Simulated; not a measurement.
# EuCuSF: which moments are parallel?

EuCuSF (space group P4/nmm, No. 129). Collinear spins, LDA+U. Red arrows stand for moments up, blue ones for moments down; the arrows' direction in space is only a way to draw them. Other atoms are drawn small. Thin lines mark a cell that repeats in the calculation.

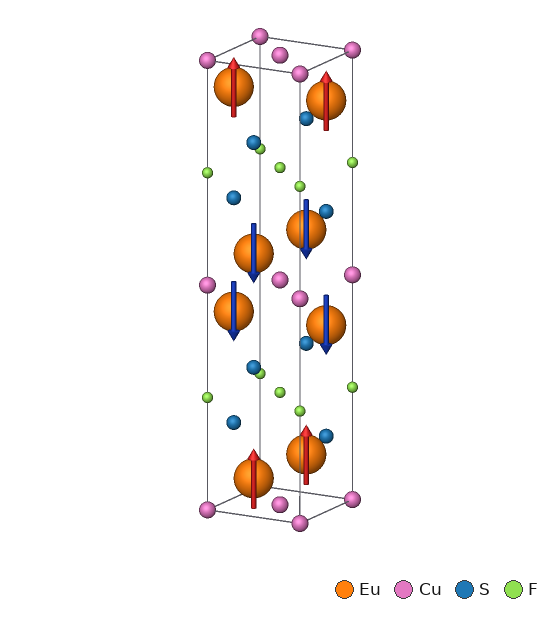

The Eu atoms carry 6.71 μB each, as the program attributes them to the atoms. Weaker moments, up to 0.10 μB on Cu, have no arrow. Counted once each, as many moments point up as down, so the order is antiferromagnetic; the picture shows some atoms more than once. Seen from any one Eu atom, all four Eu at 3.95 Å are parallel; all four Eu at 4.06 Å are parallel; all four Eu at 5.58 Å are parallel; all four Eu at 6.34 Å are antiparallel. One run doesn't tell whether another order has a lower energy.

Cost of the run (SCF, LDA+U, spin-polarised, EuCuSF, 16 atoms, k-mesh 8×8×2, cutoff 420 eV): 73 s of wall time on 4 threads of Intel Xeon Platinum 8259CL at 2.50GHz (Skylake/Cascade Lake), shared host.
